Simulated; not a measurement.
## PbS (Galena, Fm-3m): free strain along [-110] against strain, fitted and tested on a withheld row

The database entry behind the starting cell differs from later determinations by our own check (about 0.1 % short), so it need not match the best structure at ambient conditions.

System: PbS (Galena, Fm-3m), 1 S and 1 Pb in the cell. From the study “PbS (Galena, Fm-3m) under uniaxial strain along [110]”.

Method: DFT LDA, scalar-relativistic, plane waves, PAW; PAW set soft_1. Settings shared by all rows: cutoff 420 eV. Spin-orbit coupling is left out, which can matter for the heavy elements here. The PAW files were made for PBE; the program adapts parts of them to the functional of the run, but their partial waves stay those of PBE, an approximation that was not tested in this session. Only the zone centre was solved, so an instability at another wavevector cannot show here.

Stress is positive in compression; energies are extrapolated to zero smearing, and E0 is that at rest; imaginary frequencies occur in the series; the edges not held and the atoms are relaxed in each cell.

Computed values, one withheld:

| strain (%) | free strain along [-110] (%) |
| --- | --- |
| -4 | 2.568 |
| -3 | 1.914 |
| -2 | 1.268 |
| -1 | 0.631 |
| 0 | 0.000 |
| 1 | ? |
| 2 | -1.279 |
| 3 | -1.871 |
| 4 | -2.451 |

What free strain along [-110] should the row at strain = 1 % hold? Fit a suitable law to the other rows.

**Law.** A free edge answers a strain in proportion at first, so a cubic holds the ratio and its change. In symbols, y = c0 + c1 x + c2 x² + c3 x³, both in %, with free strain along [-110] in %.

**Fit.** Least squares on 8 rows gives c0 = -0.013652, c1 = -0.63842, c2 = 0.0042627 and c3 = 7.0954e-4.

| strain (%) | computed | fit | computed − fit |
| --- | --- | --- | --- |
| -4 | 2.568 | 2.5628 | 0.0052 |
| -3 | 1.914 | 1.9208 | -0.0068 |
| -2 | 1.268 | 1.2746 | -0.0066 |
| -1 | 0.631 | 0.6283 | 0.0027 |
| 0 | 0.000 | -0.0137 | 0.0137 |
| 2 | -1.279 | -1.2678 | -0.0112 |
| 3 | -1.871 | -1.8714 | 0.0004 |
| 4 | -2.451 | -2.4537 | 0.0027 |

At zero strain the ratio is −c1 = 0.638, the Poisson ratio for this pair of directions.

**Prediction.** At strain = 1 % the law predicts -0.6471 %. The computed value is -0.639 %, 0.0081 above the prediction (1.3 % of it). The row lies between fitted rows, so this is an interpolation. The miss is about equal to the rms residual of the fit, 0.0074.

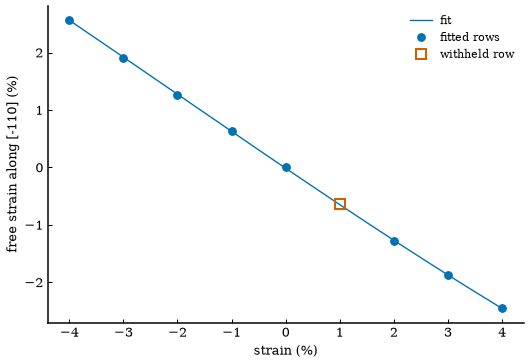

The rows, the fitted law and the withheld row.

Measured cost of this study's runs, whether or not they are used above (LDA, PbS, 2 atoms, cutoff 420 eV), all on 4 threads of Intel Xeon Platinum 8488C (Sapphire Rapids), shared host:

| run | k-mesh | runs | wall time |
| --- | --- | --- | --- |
| cell relaxation | 10×10×10 | 1 | 2.4 s |
| cell relaxation | 12×12×12 | 9 | 1.4 to 12 s each |
| DFPT phonons | 12×12×12 | 9 | 5.3 to 26 s each |

[Hosts, paths, dates, database ids (printed as entryN), source tags and the programs' standing remarks are cut or masked in the printed files.]
